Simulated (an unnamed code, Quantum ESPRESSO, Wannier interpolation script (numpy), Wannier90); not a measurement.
# Spin Hall response of TaRu, part 2 of 2

How well does TaRu turn a charge current into a spin current?

Quantum ESPRESSO and Wannier90; PBE, plane waves, spinors with spin–orbit coupling; Wannier interpolation.

So far. Step 2 (Self-consistent run): The run, held to time reversal, converged; its Fermi energy lies at 21.36 eV on this program's zero.

**7. Check of the interpolation**

Level of this step: PBE plane-wave DFT on spinors with spin-orbit coupling, PseudoDojo norm-conserving fully relativistic potentials; Wannier interpolation (Wannier90).

Before any sum the model is held against the path.

The input, w.win:

```
(the same file with)
geninterp = true
```

Launch:

```console
$ OMP_NUM_THREADS=1 postw90.x w > geninterp.out
```

Output:

```text
[excerpt: banners, tables of k-points and intermediate centres left out]
                                    SYSTEM
                                    ------
                              Lattice Vectors (Ang)
                    a_1     3.053000   0.000000   0.000000
                    a_2     0.000000   3.053000   0.000000
                    a_3     0.000000   0.000000   3.389000
                   Unit Cell Volume:      31.58822  (Ang^3)
                        Reciprocal-Space Vectors (Ang^-1)
                    b_1     2.058036   0.000000   0.000000
                    b_2     0.000000   2.058036   0.000000
                    b_3     0.000000   0.000000   1.853994
 *----------------------------------------------------------------------------*
 |   Site       Fractional Coordinate          Cartesian Coordinate (Ang)     |
 +----------------------------------------------------------------------------+
 | ta   1   0.50000   0.50000   0.50000   |    1.52650   1.52650   1.69450    |
 | ru   1   0.00000   0.00000   0.00000   |    0.00000   0.00000   0.00000    |
 *----------------------------------------------------------------------------*
 *-------------------------------- POSTW90 -----------------------------------*
 |  Number of Wannier Functions               :                36             |
 |  Number of electrons per state             :                 1             |
 |  Scissor shift applied to conduction bands :             0.000             |
 |  Number of valence bands                   :       not defined             |
 |  Fermi energy (eV)                         :             0.000             |
 |  Output verbosity (1=low, 5=high)          :                 1             |
 |  Timing Level (1=low, 5=high)              :                 1             |
[... cut ...]
 *----------------------------------------------------------------------------*
 *----------------------------------------------------------------------------*
 *------------------------Generic Band Interpolation--------------------------*
 |  Compute Properties at given k-points      :                 T             |
 |  Calculate band gradients                  :                 F             |
 |  Write data into a single file             :                 T             |
 *----------------------------------------------------------------------------*
 *---------------------------------- K-MESH ----------------------------------*
 +----------------------------------------------------------------------------+
 |                    Distance to Nearest-Neighbour Shells                    |
 |                    ------------------------------------                    |
 |          Shell             Distance (Ang^-1)          Multiplicity         |
 |          -----             -----------------          ------------         |
 +----------------------------------------------------------------------------+
 | The b-vectors are chosen automatically                                     |
 | The following shells are used:                       1,  2                 |
 +----------------------------------------------------------------------------+
 |                        Shell   # Nearest-Neighbours                        |
 |                        -----   --------------------                        |
 |                          1               4                                 |
 |                          2               2                                 |
 +----------------------------------------------------------------------------+
 | Completeness relation is fully satisfied [Eq. (B1), PRB 56, 12847 (1997)]  |
 +----------------------------------------------------------------------------+
 |                  b_k Vectors (Ang^-1) and Weights (Ang^2)                  |
 |                  ----------------------------------------                  |
 |            No.         b_k(x)      b_k(y)      b_k(z)        w_b           |
 |            ---        --------------------------------     --------        |
 +----------------------------------------------------------------------------+
 |                           b_k Directions (Ang^-1)                          |
 |                           -----------------------                          |
 |            No.           x           y           z                         |
 |            ---        --------------------------------                     |
 +----------------------------------------------------------------------------+
 Reading restart information from file w.chk :
 written on   at 19:45:15 ... done
 *---------------------------------------------------------------------------*
 |                      Generic Band Interpolation routines                  |
 *---------------------------------------------------------------------------*
 |                                All done.                                  |
 *---------------------------------------------------------------------------*
 *===========================================================================*
 *===========================================================================*
 All done: postw90 exiting
```

Wannier model against the run's bands. The electronic bands at the labelled points (eV, zero at the Fermi level; # counts the bands kept):

```tsv
point	#9	#10	#11	#12	#13	#14	#15	#16
Γ	-2.21	-2.21	-1.43	-1.43	0.53	0.53	1.89	1.89
X	-2.00	-2.00	-1.92	-1.92	-1.09	-1.09	-0.63	-0.63
M	0.34	0.34	1.06	1.06	1.21	1.21	1.74	1.74
Γ	-2.21	-2.21	-1.43	-1.43	0.53	0.53	1.89	1.89
Z	-1.88	-1.88	-1.61	-1.61	-0.76	-0.76	0.19	0.19
R	-0.71	-0.71	0.30	0.30	0.61	0.61	0.97	0.97
```

The same for DFT:

```tsv
point	#9	#10	#11	#12	#13	#14	#15	#16
Γ	-2.21	-2.21	-1.43	-1.43	0.53	0.53	1.89	1.89
X	-2.00	-2.00	-1.91	-1.91	-1.09	-1.09	-0.62	-0.62
M	0.34	0.34	1.02	1.02	1.24	1.24	1.70	1.70
Γ	-2.21	-2.21	-1.43	-1.43	0.53	0.53	1.89	1.89
Z	-1.88	-1.88	-1.61	-1.61	-0.76	-0.76	0.19	0.19
R	-0.71	-0.71	0.27	0.27	0.63	0.63	0.95	0.95
```

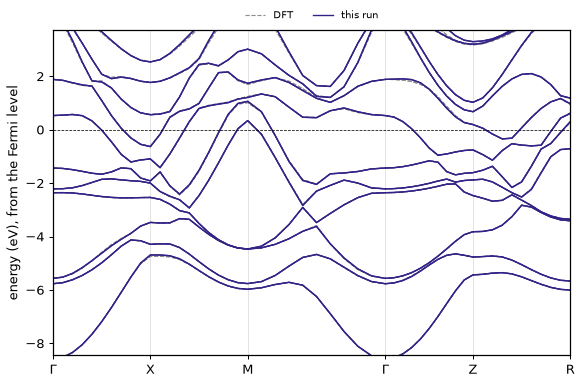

Electronic bands along the path; dashed: DFT.

This step gave:

```
miss along the path near the Fermi energy, r.m.s.  : 0.0146 eV
miss along the path near the Fermi energy, largest : 0.0687 eV
```

**8. Interpolation on dense meshes**

Now the model is summed over the zone. Several meshes show the convergence; the finer ones use the symmetry of the state to skip equivalent points.

A script takes Wannier90's subspace and gauge as they are, with no iterations of its own, and reads the exact spin matrices. Pairs of states closer than 0.02 eV are damped in the spin and orbital sums (the key broadening serves the optics alone). Meshes are rounded to multiples of the Wannier mesh, and the results are averaged over the point group, which imposes its zeros and equalities. The key l_leaves_out drops the listed p shells from the orbital operator. 

The input, berry.in:

```
seed = w
model = wannier90
reduce_mesh = true
fermi_energy = 21.35890
temperature = 100
threads = 2
electrons = 13
meshes = 20 20 16  40 40 32  60 60 48
outer_window = 12.57 63.34
frozen_window = 12.57 24.36
l_leaves_out = 2 5  # p shells of the metals
broadening = 0.2
```

Launch:

```console
$ python berry.py berry.in
```

Output:

```text
Wannier interpolation of Berry-phase quantities

 bands 74, functions 36, k-points 100 (5 5 4), neighbours 6
 states in the outer window: 68 to 72; frozen: 16 to 22
 subspace: Omega_I = 32.1933 A^2 [...]; least singular value of the projections 4.69e-02; [...]; share on the trial orbitals 0.9741
 total spread 38.5421 A^2
   n      centre (A)                     spread (A^2)
   1    1.5277    2.3616    1.6945     1.2162
   2    1.5259    0.6914    1.6945     1.2162
   3    1.5265    1.5265    2.6093     1.0972
   4    1.5265    1.5265    0.7797     1.0972
   5    2.3616    1.5253    1.6945     1.2162
   6    0.6914    1.5271    1.6945     1.2162
[...]
sums are averaged over 32 operations of the point group (16 with time reversal)
 Fermi level of the model for 13 electrons at 100 K: 21.4536 eV (+95 meV from the typed one)
 model ready after 13 s

 anomalous Hall conductivity at the Fermi level (S/cm)
   mesh            T = 0: yz          zx          xy    |  T: yz          zx          xy       seconds   points summed
   20   20   16          0.0         0.0         0.0  |         0.0         0.0         0.0      10.5      6400
   40   40   32          0.0         0.0         0.0  |         0.0         0.0         0.0      12.1      7500
   60   60   48          0.0         0.0         0.0  |         0.0         0.0         0.0      30.6     19600
 mesh 20 20 16: spin Hall z:xy x:yz y:zx      54.7     213.0      60.1; orbital    3600.0    2365.8    3332.2; Nernst   0.000   0.000   0.000
 mesh 40 40 32: spin Hall z:xy x:yz y:zx      57.8     225.2      61.3; orbital    3614.5    2438.0    3274.0; Nernst   0.000   0.000   0.000
 mesh 60 60 48: spin Hall z:xy x:yz y:zx      56.9     206.2      51.0; orbital    3589.1    2440.4    3296.9; Nernst   0.000   0.000   0.000
 largest part removed by the averaging on the shifted mesh 20 20 16 (noise of model and mesh): ahc 3, shc 8, ohc 52

 at the Fermi level, T = 100 K: states below 13.000, density of states 1.901 /eV a cell
[...]
plasma energies xx yy zz (eV):    6.665    6.665    6.497
[...]
spin Hall conductivity ((hbar/e) S/cm); rows current, columns field
   x         0.0        0.0        0.0
             0.0        0.0      206.2
             0.0      -51.0        0.0
   y         0.0        0.0     -206.2
             0.0        0.0        0.0
            51.0        0.0        0.0
   z         0.0       56.9        0.0
           -56.9        0.0        0.0
             0.0        0.0        0.0
 orbital (atom-centred) Hall conductivity ((hbar/e) S/cm); rows current, columns field
   x         0.0        0.0        0.0
             0.0        0.0     2440.4
             0.0    -3296.9        0.0
   y         0.0        0.0    -2440.4
             0.0        0.0        0.0
          3296.9        0.0        0.0
   z         0.0     3589.1        0.0
         -3589.1        0.0        0.0
             0.0        0.0        0.0
[...]
done after 67 s
```

Elapsed: 67 s, on 2 threads; peak memory 0.54 GiB.

Counting electrons on the dense mesh moves the Fermi energy by +95 meV from the typed one; the mesh and smearing of the self-consistent run and the miss of the model all enter. All sums of the script use the moved value.

The model follows the run's bands within 1.5 eV of the Fermi energy to 15 meV r.m.s. and 69 meV at worst, inside the 50 and 400 meV that were set as limits.

On the meshes from coarse to fine the spin Hall component z:xy at 100 K reads 55, 58 and 57 (hbar/e) S/cm. The last step changes it by about 2 %, so at the Fermi energy the sum has settled for this model.

T = 100 K, mesh [60, 60, 48]. Spin Hall conductivity against shift of the Fermi energy, zero at the neutral filling; values in (hbar/e) S/cm:

```tsv
shift of the Fermi energy (eV)	z:xy	x:yz	y:zx
-1.4	-9.40	45.5	98.5
-1.2	-82.6	136	198
-1.0	13.8	96.8	109
-0.8	39	158	181
-0.6	54.8	413	433
-0.4	81.1	248	219
-0.2	71.3	161	78.9
0.0	56.9	206	51.0
0.2	-19.8	155	27.4
0.4	125	-169	-202
0.6	407	-312	-345
0.8	514	-379	-458
1.0	830	-458	-459
1.2	773	-755	-711
1.4	393	-486	-450
```

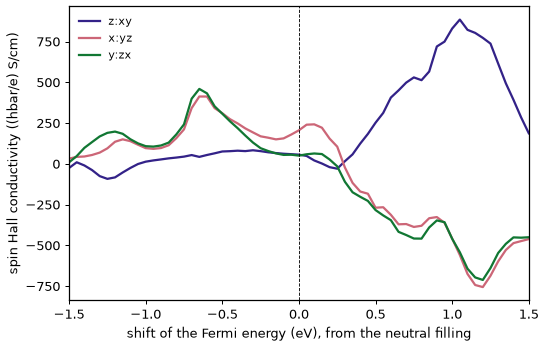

Spin Hall conductivity, plotted against shift of the Fermi energy.

The orbital current is built from atom-centred L of d and f shells and p of p-block atoms; its size, and at times its sign, hang on that choice and on the model.

T = 100 K, mesh [60, 60, 48]. The orbital Hall conductivity by shift of the Fermi energy, zero at the neutral filling; values in (hbar/e) S/cm:

```tsv
shift of the Fermi energy (eV)	z:xy	x:yz	y:zx
-1.4	2621	3826	2797
-1.2	2593	3965	2705
-1.0	2656	4074	2681
-0.8	2740	4121	2670
-0.6	2874	3756	2846
-0.4	3075	3230	3073
-0.2	3262	2770	3323
0.0	3589	2440	3297
0.2	4196	2836	2736
0.4	4835	3739	2904
0.6	4785	3402	2569
0.8	4554	3024	1792
1.0	5510	3227	681
1.2	7054	3330	-793
1.4	6498	3171	-534
```

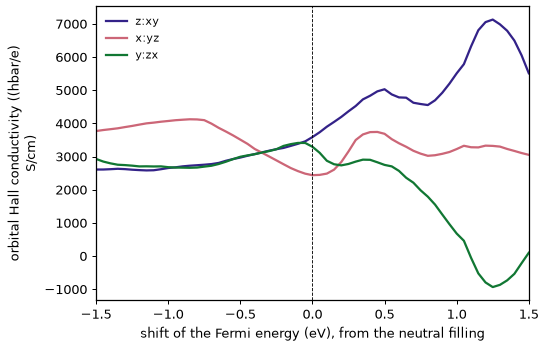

Orbital Hall conductivity against shift of the Fermi energy.

**9. Spin Hall conductivity by postw90**

postw90 gives one component by its own formula, as a check of size and sign.

The input, w.win:

```
(the same file with)
berry = true
berry_task = shc
shc_method = qiao
berry_kmesh = 15 15 12
shc_alpha = 1
shc_beta = 2
shc_gamma = 3
kubo_adpt_smr = false
kubo_smr_fixed_en_width = 0.05
fermi_energy_min = 20.3589
fermi_energy_max = 22.3589
fermi_energy_step = 0.1
```

Launch:

```console
$ OMP_NUM_THREADS=1 mpirun -n 2 postw90.x w > shc.out
```

Output:

```text
[excerpt: banners, tables of k-points and intermediate centres left out]
                                    SYSTEM
                                    ------
                              Lattice Vectors (Ang)
                    a_1     3.053000   0.000000   0.000000
                    a_2     0.000000   3.053000   0.000000
                    a_3     0.000000   0.000000   3.389000
                   Unit Cell Volume:      31.58822  (Ang^3)
                        Reciprocal-Space Vectors (Ang^-1)
                    b_1     2.058036   0.000000   0.000000
                    b_2     0.000000   2.058036   0.000000
                    b_3     0.000000   0.000000   1.853994
 *----------------------------------------------------------------------------*
 |   Site       Fractional Coordinate          Cartesian Coordinate (Ang)     |
 +----------------------------------------------------------------------------+
 | ta   1   0.50000   0.50000   0.50000   |    1.52650   1.52650   1.69450    |
 | ru   1   0.00000   0.00000   0.00000   |    0.00000   0.00000   0.00000    |
 *----------------------------------------------------------------------------*
 *-------------------------------- POSTW90 -----------------------------------*
 |  Number of Wannier Functions               :                36             |
 |  Number of electrons per state             :                 1             |
 |  Scissor shift applied to conduction bands :             0.000             |
 |  Number of valence bands                   :       not defined             |
 |  Fermi energy     :      21 steps from   20.359 to   22.359 eV             |
 |  Output verbosity (1=low, 5=high)          :                 1             |
 |  Timing Level (1=low, 5=high)              :                 1             |
[... cut ...]
 +----------------------------------------------------------------------------+
 | Completeness relation is fully satisfied [Eq. (B1), PRB 56, 12847 (1997)]  |
 +----------------------------------------------------------------------------+
 |                  b_k Vectors (Ang^-1) and Weights (Ang^2)                  |
 |                  ----------------------------------------                  |
 |            No.         b_k(x)      b_k(y)      b_k(z)        w_b           |
 |            ---        --------------------------------     --------        |
 +----------------------------------------------------------------------------+
 |                           b_k Directions (Ang^-1)                          |
 |                           -----------------------                          |
 |            No.           x           y           z                         |
 |            ---        --------------------------------                     |
 +----------------------------------------------------------------------------+
 Reading restart information from file w.chk :
 written on   at 19:45:15 ... done
 Reading overlaps from w.mmn in get_AA_R
 Reading spin matrices from w.spn in get_SS_R : Created
 Reading spin matrices from w.spn in get_SHC_R : Created
 Reading overlaps from w.mmn in get_SHC_R
 Properties calculated in module  b e r r y
   * Spin Hall Conductivity
     Qiao's SHC (Phys.Rev.B 98.214402)
     Fermi energy scan
 Calculation started
   k-points       wall      diff
 Interpolation grid: 15 15 12
 Using fixed smearing
       fixed smearing width    0.050 eV
 Output data files related to Spin Hall conductivity:
   * w-shc-fermiscan.dat
 All done: postw90 exiting
```

T = 0 K, mesh [15, 15, 12]. The spin Hall conductivity, z:xy by shift of the Fermi energy, zero at the Fermi energy typed for the model:

```tsv
shift of the Fermi energy (eV)	spin Hall conductivity, z:xy ((hbar/e) S/cm)
-1.000	-38.5
-0.900	66.9
-0.800	67.4
-0.700	67.5
-0.600	63.1
-0.500	98.4
-0.400	90.5
-0.300	62.8
-0.200	140
-0.100	142
0.000	122
0.100	109
0.200	99.1
0.300	74.7
0.400	88.6
0.500	242
0.600	341
0.700	258
0.800	469
0.900	394
1.000	698
```

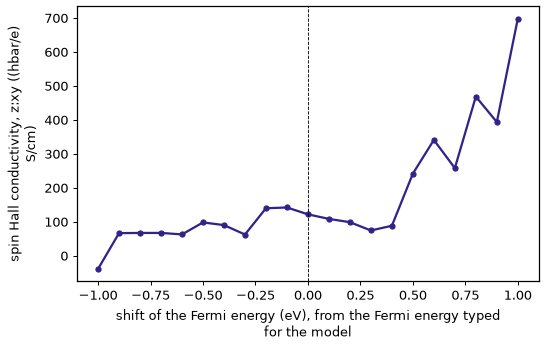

Spin Hall conductivity, z:xy, plotted against shift of the Fermi energy.

The scan is centred on the Fermi energy typed for the model. At zero temperature and on this coarse mesh it is a rough check: at zero shift it gives 122, and the dense sum at 100 K gave 56.9 for this component, at a Fermi energy moved by +95 meV. The two also damp close pairs of states differently (0.05 and 0.02 eV), which matters where spin–orbit splittings are that small.

**10. Size in conductance quanta**

The volume an atom is 15.79 Å³, and its cube root, d = 2.51 Å, serves as a length scale. One conductance quantum over that length gives (e²/h)/d = 3.874×10⁻⁵ S / 2.51×10⁻⁸ cm = 1543 S/cm. The computed 57 (ħ/e) × S/cm is 0.04 of that. For a sample with a resistivity of 50 μΩ cm (σ = 2×10⁴ S/cm, a value assumed for the example) the spin Hall angle, θ = (2e/ħ) σ_s/σ, would be 2 × 57/20000 = 0.57 %; authors who leave out the factor 2 quote half of that.

**11. Summary of results**

```
spin Hall conductivity z:xy (spin:current,field) at 100 K                                        : 57 (hbar/e) S/cm
orbital Hall conductivity z:xy at 100 K, atom-centred L of d and f shells and p of p-block atoms : 3589 (hbar/e) S/cm
Wannier functions                                                                                : 36, miss along the path 15 meV r.m.s. near the Fermi energy
```

The spin Hall conductivity z:xy is 57 (hbar/e) S/cm, a small value. The largest component of the tensor is another one, x:yz with 206 on the last mesh and 225 on the one before. Only the intrinsic part is computed; wherever there are carriers, scattering adds side-jump and skew parts of either sign.

[Logs and program files are shortened in this print: banners, set-up blocks, solver, clock and traceback lines can be left out without a mark of their own.]

[Logs are printed without paths, hosts, clocks, repeated set-up lines and the standing remarks that a program may print on its own settings, such as how far it seeks lower states.]

[Hosts, paths, dates, database ids (printed as entryN), source tags and the programs' standing remarks are cut or masked in the printed files.]

[Where a cell is said to come from a database of computed structures, the database is the Materials Project.]

[Lattice constants of own cells that a recipe calls measured were typed without a cited source.]

[This study's Quantum ESPRESSO runs used version 7.5.]
